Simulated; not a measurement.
## ScOF (P2_1/c):H_i (+1), local modes and isotope shifts

Which modes are local to H_i in ScOF (P2_1/c), and how do they shift with mass?

Calculated with an electronic-structure code; plane-wave PAW DFT, PBEsol; finite-displacement force constants among the atoms nearest to a defect, the others at rest.

### 1. Set-up

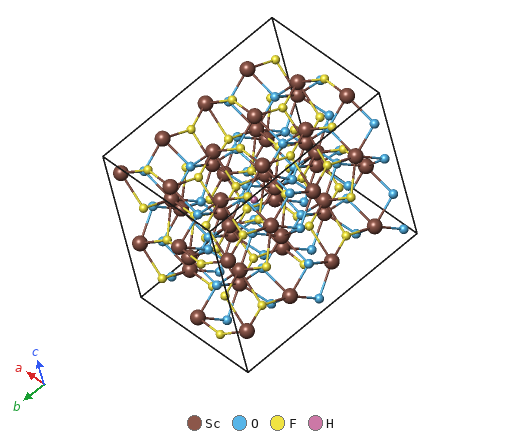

The cell as given, from a free direction (scandium brown, oxygen blue, fluorine yellow, hydrogen pink).

The cell holds 145 atoms: 48 Sc, 48 O, 48 F and 1 H. Cell: a = 11.511 Å, b = 14.536 Å, c = 10.427 Å, α = 82.9°, β = 98.9°, γ = 108.7°. It derives from ScOF (space group P2_1/c). Nearest the centre at fractional (0.365, 0.628, 0.190): H145 at 0.78 Å, O95 at 0.93 Å, Sc74 at 1.59 Å, O88 at 2.02 Å, F103 at 2.08 Å, O86 at 2.09 Å, Sc77 at 2.34 Å, Sc79 at 2.35 Å. The cell carries charge +1.

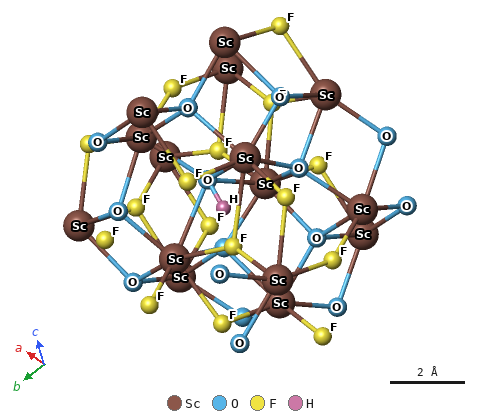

The atoms within 5 Å of the centre. Bonds to atoms that aren't drawn are left out.

The cell's shortest repeat is 10.4 Å.

### 2. Vibrational modes, charge +1

Displacing only the atoms next to the defect is far cheaper than the whole cell and serves for modes that stay there; each atom costs up to six self-consistent solves.

The 5 atoms nearest to the defect's light atom are displaced in turn, the others stay at rest.

phon.qp1/input.yaml

```yaml
crystal:
  lattice:
    - [10.30752579, 5.12448978, -0.01116174]
    - [-10.30752579, 10.24897956, 0.01116174]
    - [-1.79849901, 0.0, 10.27058754]
  atoms:
    - { symbol: Sc, position: [0.05516286647, 0.208084935, 0.14462378179] }
    - { symbol: Sc, position: [0.38831608068, 0.04293868373, 0.14348210111] }
[... 1 atom line left out ...]
    - { symbol: Sc, position: [0.09249194266, 0.43886299271, 0.10865250745] }
[... 3 atom lines left out ...]
    - { symbol: Sc, position: [0.61081631073, 0.45733081281, 0.35624981714] }
[... 1 atom line left out ...]
    - { symbol: Sc, position: [0.23878531753, 0.39117907651, 0.39581769942] }
[... 11 atom lines left out ...]
    - { symbol: O, position: [0.09949187167, 0.32696849905, 0.257278026] }
[... 3 atom lines left out ...]
    - { symbol: F, position: [0.42140316926, 0.45074389003, 0.32711538811] }
[... 8 atom lines left out ...]
    - { symbol: F, position: [0.37239935733, 0.39967864236, 0.07911334491] }
[... 37 atom lines left out ...]
    - { symbol: Sc, position: [0.05398350069, 0.70859084436, 0.14249042467] }
    - { symbol: Sc, position: [0.38592852191, 0.53623046774, 0.14122421533] }
[... 2 atom lines left out ...]
    - { symbol: Sc, position: [0.43704810724, 0.78588389461, 0.08933182289] }
[... 1 atom line left out ...]
    - { symbol: Sc, position: [0.26845232275, 0.61702194023, 0.37634887421] }
[... 3 atom lines left out ...]
    - { symbol: Sc, position: [0.57454408819, 0.72927597153, 0.39672707077] }
[... 2 atom lines left out ...]
    - { symbol: O, position: [0.43114511742, 0.65998156848, 0.00894047905] }
[... 1 atom line left out ...]
    - { symbol: O, position: [0.23372238082, 0.506964404, 0.24869357865] }
    - { symbol: O, position: [0.56793604603, 0.83727791007, 0.240853303] }
[... 1 atom line left out ...]
    - { symbol: O, position: [0.23525686156, 0.5043901932, 0.50207344871] }
    - { symbol: O, position: [0.5695700813, 0.8409776104, 0.49192967757] }
[... 2 atom lines left out ...]
    - { symbol: O, position: [0.42286380418, 0.65885443803, 0.25586803464] }
[... 1 atom line left out ...]
    - { symbol: F, position: [0.08911621174, 0.61892604784, 0.33223513499] }
[... 1 atom line left out ...]
    - { symbol: F, position: [0.75691429776, 0.78534412689, 0.330487965] }
    - { symbol: F, position: [0.29349998813, 0.76323362706, 0.42112868471] }
    - { symbol: F, position: [0.623869883, 0.59967032262, 0.41900694032] }
[... 1 atom line left out ...]
    - { symbol: F, position: [0.24736217158, 0.7140694504, 0.16434452285] }
    - { symbol: F, position: [0.57522580882, 0.54919881586, 0.17073788443] }
[... 1 atom line left out ...]
    - { symbol: F, position: [0.03917459983, 0.56727286662, 0.08162122117] }
    - { symbol: F, position: [0.37450306941, 0.90401977519, 0.07389161095] }
    - { symbol: F, position: [0.70564124959, 0.7339686926, 0.079245066] }
[... 6 atom lines left out ...]
    - { symbol: Sc, position: [0.27906858968, 0.62441811344, 0.85771272871] }
[... 3 atom lines left out ...]
    - { symbol: Sc, position: [0.57567993342, 0.72625879421, 0.89209928456] }
[... 2 atom lines left out ...]
    - { symbol: O, position: [0.42950505347, 0.65586509094, 0.50841113328] }
[... 4 atom lines left out ...]
    - { symbol: O, position: [0.23796765888, 0.50812154469, 0.99712630523] }
    - { symbol: O, position: [0.57621786609, 0.84444293706, 0.98890822205] }
[... 4 atom lines left out ...]
    - { symbol: F, position: [0.09190939535, 0.61990752348, 0.83202613916] }
[... 2 atom lines left out ...]
    - { symbol: F, position: [0.29975507233, 0.77008720641, 0.91435048507] }
    - { symbol: F, position: [0.62783552638, 0.59863884351, 0.9213748911] }
[... 7 atom lines left out ...]
    - { symbol: H, position: [0.34530701687, 0.67131959055, 0.20859491094] }
  host:
    repeats: [1, 2, 2]
    atoms:
      - { symbol: Sc, position: [0.0545831, 0.41743748, 0.28803466] }
      - { symbol: Sc, position: [0.38791643, 0.08410415, 0.28803466] }
      # ... 34 more atoms of the perfect host
total_charge: 1
basis:
  ecutwfc: 420
  xc_grid: 2
hamiltonian:
  xc: pbesol
kpoints:
  mp_grid: { grid: [1, 1, 1] }
scf:
  occupations: { method: fermi_dirac, width: 0.01 }
  max_iter: 80
output: {}
checkpoint:
  read: "../qp1.relax_smeared.run"
  write: "../phon.qp1.run"
  compress: false
  write_wavefunctions: false
  write_every: 100000
phonons:
  supercell: [1, 1, 1]
  displaced_sites: [76, 78, 94, 102, 144]
```

Launch:

```console
$ dft run input.yaml --threads 4 --pin off --max-ram 15073MiB --backend cpu --events-out ev --progress --plain --runs-dir out
```

Numbers of over 12 decimals in the logs are rounded to 6 here.

The program printed:

```text
[... repeated set-up lines and file paths are left out, and long positions are rounded to six places ...]
Engine: dft, aarch64-unknown-linux-gnu
Pseudopotentials: kind: paw
Pseudopotential: Sc, paw, valence charge 11, recommended cutoff 420 eV (normal), Sc.paw
Pseudopotential: O, paw, valence charge 6, recommended cutoff 420 eV (normal), O.paw
Pseudopotential: F, paw, valence charge 7, recommended cutoff 420 eV (normal), F.paw
Pseudopotential: H, paw, valence charge 1, recommended cutoff 420 eV (normal), H.paw
Functional definition: PBEsol
  exchange = pbesol_x
  correlation = pbesol_c
Crystal: 145 atoms, lattice volume = 1627.194 Å³
Basis set: ecut = 420 eV, 31801 PW (Γ), exchange–correlation on 160×200×144 points (8 copies of the dense FFT grid, shifted against one another)
Bands: 721, of which v1, the nominal top of the filled ones, is band 576 counted from 1 (575 counted from 0)
Symmetry: 1 space group operations
k-points: 1
Non-local potential: Sc, projectors of the file, l = 0: 3, l = 1: 2, l = 2: 3, l = 3: 1
Non-local potential: O, projectors of the file, l = 0: 2, l = 1: 2, l = 2: 1
Non-local potential: F, projectors of the file, l = 0: 2, l = 1: 2, l = 2: 1
Non-local potential: H, projectors of the file, l = 0: 2, l = 1: 1
PAW form: soft (Blöchl's): semilocal exchange-correlation on the pseudo side does not see the compensation charge
PAW frozen core: Sc, regenerated for the run's functional, and the local potential with it (the file was generated under x = pbe(κ = 0.804, μ = 0.219515), c = pbe(β = 0.066725))
PAW frozen core: O, regenerated for the run's functional, and the local potential with it (the file was generated under x = pbe(κ = 0.804, μ = 0.219515), c = pbe(β = 0.066725))
PAW frozen core: F, regenerated for the run's functional, and the local potential with it (the file was generated under x = pbe(κ = 0.804, μ = 0.219515), c = pbe(β = 0.066725))
PAW one-centre angular grid: Sc, 590 points (default); XC on 64 Gauss nodes
PAW one-centre angular grid: O, 110 points (default); XC on 64 Gauss nodes
PAW one-centre angular grid: F, 110 points (default); XC on 64 Gauss nodes
PAW one-centre angular grid: H, 110 points (default); XC on 64 Gauss nodes
Initial density: read from a saved state, or passed on in memory by an earlier SCF of this step, an earlier step, the calling program or the single point that the run made first
Initial wavefunctions: those read from a saved state, or passed on in memory by an earlier step or the calling program
Functional: x = pbesol(κ = 0.804, μ = 0.123457), c = pbesol(β = 0.046)
iter 1 solved again at ethr=1.00e-12 eV; its pass at ethr=3.10e-3 eV (dr2=7.96e-9 eV) is discarded
SCF iter   1: F=—  HF=-167004.775118 eV  |F-HF|=—  |Δ(HF+E_count)|=         —  Δρ=7.53e-7  dr2=7.99e-9  ethr=1.00e-12  ⟨swp⟩=3.0  Hψ=2602  notcnv=0
preconditioner: auto → Resta (q_TF=auto, 2.576 Å⁻¹)  ε∞=3.9  [insulator: Δε(μ)=4.530 eV  Ē_g=17.613 eV  σ=0.010 eV  W_gap=1.00  n_scr=466 (ndim 8)  ℏωp=29.9 eV  f_vac=0.061  D(μ)=0.00/eV (n_scr^D=0)  ε∞_Penn≈3.9]
SCF iter   2: F=—  HF=-167004.775118 eV  |F-HF|=—  |Δ(HF+E_count)|=  5.53e-10  Δρ=4.47e-7  dr2=3.25e-9  ethr=1.00e-12  ⟨swp⟩=2.0  Hψ=816  notcnv=0
SCF iter   3: F=—  HF=-167004.775118 eV  |F-HF|=—  |Δ(HF+E_count)|=   1.02e-9  Δρ=3.44e-7  dr2=1.76e-9  ethr=1.00e-12  ⟨swp⟩=2.0  Hψ=1049  notcnv=0
SCF iter   4: F=-167004.775118 eV  HF=-167004.775118 eV  |F-HF|=0.00e0  |Δ(HF+E_count)|=  2.33e-10  Δρ=5.12e-8  dr2=3.04e-11  ethr=1.00e-12  ⟨swp⟩=4.0  Hψ=2470  notcnv=0
SCF 1 converged in 4 iterations: F = -167004.775118 eV  dr2 = 3.04e-11
[...]
SCF 2 converged in 10 iterations: F = -167004.775093 eV  dr2 = 2.48e-12
[...]
SCF 3 converged in 7 iterations: F = -167004.775083 eV  dr2 = 2.42e-12
[...]
SCF 4 converged in 9 iterations: F = -167004.775104 eV  dr2 = 2.21e-12
[...]
SCF 5 converged in 7 iterations: F = -167004.775105 eV  dr2 = 3.20e-12
[...]
SCF 6 converged in 9 iterations: F = -167004.775106 eV  dr2 = 2.59e-12
[...]
SCF 7 converged in 7 iterations: F = -167004.775105 eV  dr2 = 2.83e-12
[...]
SCF 8 converged in 10 iterations: F = -167004.775063 eV  dr2 = 1.02e-12
[...]
SCF 9 converged in 6 iterations: F = -167004.775064 eV  dr2 = 2.91e-12
[...]
SCF 10 converged in 10 iterations: F = -167004.775063 eV  dr2 = 2.40e-12
[...]
SCF 11 converged in 6 iterations: F = -167004.775059 eV  dr2 = 2.11e-12
[...]
SCF 12 converged in 10 iterations: F = -167004.775051 eV  dr2 = 2.43e-12
[...]
SCF 13 converged in 7 iterations: F = -167004.775067 eV  dr2 = 9.41e-13
[...]
SCF 14 converged in 9 iterations: F = -167004.775045 eV  dr2 = 4.71e-12
[...]
SCF 27 converged in 6 iterations: F = -167004.775060 eV  dr2 = 2.07e-12
[...]
SCF 28 converged in 10 iterations: F = -167004.775061 eV  dr2 = 1.62e-12
[...]
SCF 29 converged in 7 iterations: F = -167004.775057 eV  dr2 = 9.20e-13
[...]
SCF 30 converged in 10 iterations: F = -167004.775065 eV  dr2 = 2.42e-12
[...]
SCF 31 converged in 6 iterations: F = -167004.775071 eV  dr2 = 2.62e-12
SCF converged after 4 iterations
Free energy (F): -167004.775118 eV
Harris-Foulkes:  -167004.775118 eV  (|F-HF|=0.00e0)
Internal energy: -167004.775118 eV  (E = F + TS)
E sigma→0 (E₀):  -167004.775118 eV
Fermi energy:    9.717326 eV
--- Per-component energies (eV) ---
  E_band       = -8471.336927
  E_kinetic    = 31012.004391
  E_local      = -78385.858904  (includes V_loc(G=0)·N_el)
  E_nonlocal   = 9658.918838
  E_hartree    = 27633.212790
  E_xc         = -12356.263661
  E_vxc        = -15692.915068  (∫ρ·V_xc dr)
  E_paw        = -61281.268654  (= ΣΔE_a)
  E_vpaw       = -10330.128193  (= ΣTr[D̂ρ^β])
  E_aug_tail   = 0.216355  (compensation charges beyond the density's cutoff)
  E_ewald      = -83295.660540
  E_core_change = 9.924268  (= ΣΔE_core)
  E_smearing   = -0.000000  (= −TS)
  E_closure    = 0.000000  (closes the sum)
  E_deformation_potential = 17.837765  (in the stress; not in F)
  Σ components = -167004.775118   (vs F -167004.775118, Δ=0.00e0)
--- Forces (eV/Å), atoms counted from 1 ---
  atom   1  Sc    -0.00033110    -0.00017429     0.00001097
  atom   2  Sc     0.00057649    -0.00086049    -0.00017706
  [... 23 atoms left out ...]
  atom  26  F     -0.00001005     0.00083012    -0.00015235
  [... 47 atoms left out ...]
  atom  74  Sc    -0.00025953    -0.00261465    -0.00163853
  [... 2 atoms left out ...]
  atom  77  Sc    -0.00048350     0.00090051    -0.00117461
  [... 1 atom left out ...]
  atom  79  Sc    -0.00038712     0.00074050    -0.00307572
  [... 6 atoms left out ...]
  atom  86  O      0.00012721     0.00027909     0.00384051
  [... 1 atom left out ...]
  atom  88  O      0.00049352     0.00065609     0.00048105
  [... 6 atoms left out ...]
  atom  95  O     -0.00270884     0.00147174     0.00027851
  [... 7 atoms left out ...]
  atom 103  F      0.00194737    -0.00023155     0.00020475
  [... 23 atoms left out ...]
  atom 127  O      0.00011700     0.00010589     0.00025405
  [... 17 atoms left out ...]
  atom 145  H     -0.00231958    -0.00084244     0.00145648
  max |Σ_I F_I| component: 2.96e-6 eV/Å
--- Band table (eV) ---
  k-point 0: bands = ["-39.8108", "-39.7354", "-39.7089", "-39.6947", [... 713 left out ...] "14.0881", "14.0927", "14.1204", "14.1427"]
--- Phonons: 30 displaced members + reference (amplitude 0.0025 Å, Σ member SCF iterations 240) ---
  symmetry images taken by strict's conditions (phonons.symmetry_images: auto; settled by no image being taken that strict refuses)
  force constants formed among 5 of 145 sites (Sc 76, Sc 78, O 94, F 102, H 144); the other 140 at rest. The modes move the named sites alone.
  the frequencies, the zero-point energy and the sums are of the block with the acoustic sum rule laid on its rows. Row sums over every site: 6.7e-4 eV/Å² at the most
  transpose residual: 3.7e-4 eV/Å²
  largest component of a force at the reference: 3.1e-3 eV/Å on a named site, 3.8e-3 eV/Å on a site at rest
  frequencies among the named sites at Γ of the cell (cm⁻¹): 177.17 198.44 240.50 271.59 298.13 303.87 317.89 338.21 356.26 388.68 441.25 496.36 822.37 1529.10 2927.69
  unstable modes among the named sites: 0
  frequencies as built, with no sum rule (cm⁻¹): 177.17 198.42 240.49 271.59 298.13 303.87 317.89 338.21 356.26 388.68 441.25 496.35 822.38 1529.10 2927.68
  zero-point energy: 0.564594 eV/cell   skipped modes (ω ≤ 0): 0
  not written: the harmonic force-constant file, the file of eigenvectors (these modes' are written with the force constants), the density of states and the dispersion, which are of every site
```

The job ended after 20 min (4 threads of Arm Neoverse V2, shared host; peak memory 3.2 GiB; 77 min of CPU time).

Frequencies (cm⁻¹): 177, 198, 240, 272, 298, 304, 318, 338, 356, 389, 441, 496, 822, 1529, 2928.

The highest modes, neighbours within 0.3 cm⁻¹ together, with the atoms that hold the largest share of the mass-weighted motion:

```csv
mode (cm⁻¹),modes,mostly on,share
2928,1,H145,0.93
1529,1,H145,0.99
822,1,H145,0.87
496,1,O95,0.48
441,1,O95,0.75
389,1,O95,0.83
356,1,2 Sc atoms,0.88
338,1,2 Sc atoms,0.96
318,1,2 Sc atoms,0.89
304,1,2 Sc atoms,0.96
298,1,2 Sc atoms,0.96
272,1,2 Sc atoms,0.80
```

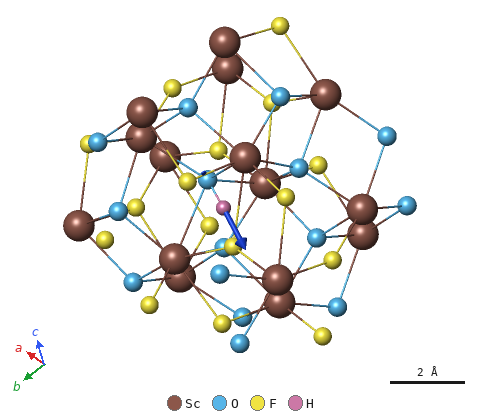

Displacements in the mode at 2928 cm⁻¹; arrows are exaggerated. Bonds to atoms that aren't drawn are left out.

The same force constants with one atom's mass changed (harmonic; one of equivalent atoms and modes; a selection: the three modes with most weight on each atom were tried, and rows pass where the shift fits the atom's share). 0.113 u is the muon, whose zero-point motion makes the harmonic value poor.

```csv
atom,mass (u),new mass (u),mode (cm⁻¹),with the new mass (cm⁻¹),old over new
H145,1.008,0.113,2928,8470,0.346
H145,1.008,0.113,1529,4533,0.337
H145,1.008,2.014,2928,2140,1.368
H145,1.008,2.014,1529,1089,1.404
H145,1.008,2.014,822,629,1.307
H145,1.008,3.016,2928,1805,1.622
H145,1.008,3.016,1529,896,1.706
O95,15.999,17.999,496,483,1.027
O95,15.999,17.999,441,422,1.046
O95,15.999,17.999,389,371,1.047
```

### 3. Outcome

```json
{
  "atoms displaced": "5",
  "highest modes": "2928, 1529, 822, 496 cm⁻¹",
  "highest mode lies on": "H145, share 0.93"
}
```

What this shows: The highest mode among the displaced atoms lies at 2928 cm⁻¹, with a share of 0.93 on H145. More than 3 % above the host's highest zone-centre mode (717 cm⁻¹, from a linear-response run of the host's unit cell, which may be at another functional or a lower cutoff, so it is good to some per cent) lie 2928 cm⁻¹ (H145), 1529 cm⁻¹ (H145), 822 cm⁻¹ (H145). A mode above the host's spectrum can't spread into the crystal, and holding atoms can only lower the highest mode, so that one is local unless the host has higher modes off the zone centre. In the relaxed cell the nearest neighbours of H145 are O95 at 1.01 Å, F103 at 1.44 Å and Sc79 at 2.04 Å. Deuterium moves the 2928 cm⁻¹ mode to 2140 cm⁻¹, a ratio of 1.368 against √2 = 1.414 for a hydrogen on a fixed wall. These values are harmonic: anharmonicity lowers a free stretch of hydrogen by some per cent, and for hydrogen in a short hydrogen bond or a bridge it is much larger. Limits: harmonic modes at zero temperature, the far atoms held, one cell of 145 atoms sampled at the zone centre, and PBEsol's own bond lengths, which move frequencies by a few per cent.

[Logs are printed without paths, hosts, clocks, repeated set-up lines and the standing remarks that a program may print on its own settings, such as how far it seeks lower states.]

[Hosts, paths, dates, database ids (printed as entryN), source tags and the programs' standing remarks are cut or masked in the printed files.]

[For some hosts the program warned that the k-mesh of the response run may be too coarse for force constants and the static dielectric constant; such warnings are not shown here.]
